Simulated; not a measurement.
# SiO₂: p-type power factor against doping

SiO₂ (space group Ama2, No. 40), with a = 8.332 Å, b = 8.832 Å and c = 5.007 Å, at 300 K. The bands were computed in the unnamed code with PBEsol on 6 × 10 × 10 k-points. Transport follows from them with one relaxation time τ for all states and with bands that stay as they are when carriers are added. The cell was relaxed with the same functional.

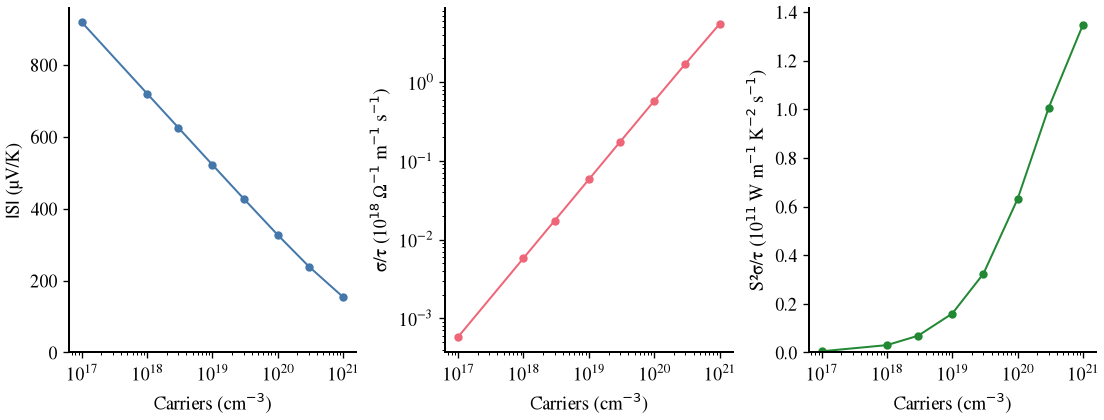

|S| falls with doping while the conductivity rises, so their combination S²σ has a best doping. Here S²σ/τ still rises at 10²¹ cm⁻³, the heaviest doping shown, where |S| is 154 µV/K. To turn this into a power factor one needs τ, which these bands don't give: with τ = 10 fs it would be 13 µW cm⁻¹ K⁻². A crystal with so wide a gap can hardly be doped like this; the curves show what its bands alone would give. Holes in wide-gap oxides tend to be trapped, so they may not conduct in bands at all. This is not the usual form of SiO₂, which has the space group P3₁21.

Wall times in the study that this comes from, which may hold more runs than are used here (unnamed code, PBEsol, SiO2, 12 atoms, cutoff 600 eV), all on 8 threads of Arm Neoverse V2, shared host:

| run | k-mesh | dense mesh | runs | wall time |
| --- | --- | --- | --- | --- |
| SCF | 2×4×4 | – | 1 | 2.2 s |
| cell relaxation | 4×6×6 | – | 2 | 28 to 46 s each |
| SCF, dense-mesh levels and bands, from a saved state | 4×6×6 | 6×10×10 | 1 | 43 s |
| SCF and states at listed k-points, from a saved state | 4×6×6 | – | 1 | 31 s |

Each time is that of one step. Some steps read the files of earlier runs, which need not all be listed here.
